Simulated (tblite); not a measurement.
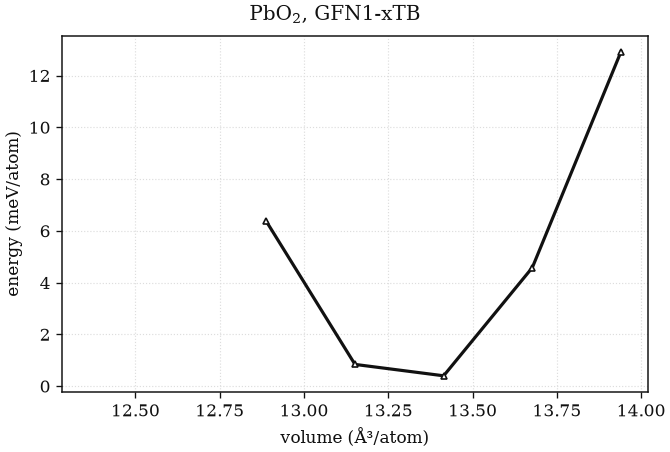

The plot gives the computed energy against volume for PbO₂, space group Fm-3m (No. 225).

Cell as given: a = 5.404 Å, b = 5.404 Å, c = 5.404 Å, α = 90.00°, β = 90.00°, γ = 90.00°; 12 atoms.

Computed with tblite 0.8.0: tight-binding or semiempirical theory, no spin polarisation; energies at scaled volumes of the given cell, shape and fractions fixed, counted from the fit's minimum, third-order Birch-Murnaghan fit. Level: GFN1-xTB.

- k mesh: 1×1×1
- occupations: Fermi–Dirac
- smearing width: 0.05 eV
- potentials: the method's own minimal valence basis
- program settings: supercell 1,1,1, atoms in supercell 12

The points at volume 12.36 Å³/atom and 12.62 Å³/atom are left out of the plot. What values does the calculation give there?

| volume (Å³/atom) | energy (meV/atom) |
| --- | --- |
| 12.36 | 34.96 |
| 12.62 | 17.54 |

Limits of the calculation: gamma point supercell; settings unsound, not the property of this crystal; spin-orbit coupling left out, heavy elements.

Time and hardware: the tblite run behind this took 1.2 s of wall time on one thread of Arm Neoverse V2. The host was shared with other jobs, which can slow a run.
